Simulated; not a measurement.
# Infrared lines of CaO

Lime (CaO) in the cubic space group Fm3̄m; a = 4.707 Å. The modes were computed with LDA by linear response (a plane-wave cutoff of 420 eV and 8 × 8 × 8 k-points), at the computed lattice constants. Each line is drawn with a width of 12 cm⁻¹, chosen for the plot; the lines are those of transverse modes, and the longitudinal ones of polar modes lie higher.

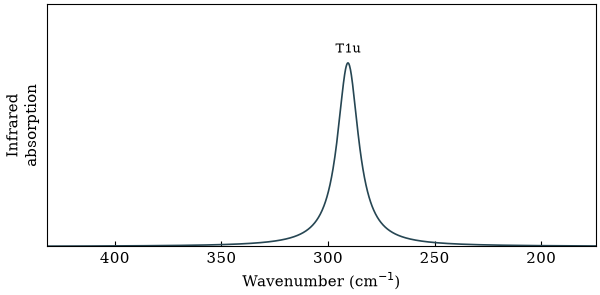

With two atoms in the primitive cell there are 3 optical modes. The two transverse ones lie at 290.7 cm⁻¹; the longitudinal one is lifted by its electric field. The crystal has a centre of inversion, so no mode shows in both spectra. The vibrations raise the dielectric constant from 3.88 (electrons alone) to 14.90. By the Lyddane–Sachs–Teller relation the longitudinal partner of the single infrared mode then lies at 569 cm⁻¹.

The run (DFPT phonons and Raman tensors, LDA, CaO, 2 atoms, k-mesh 8×8×8, cutoff 420 eV) took 14 s on 4 threads of Intel Xeon Platinum 8488C (Sapphire Rapids), shared host.
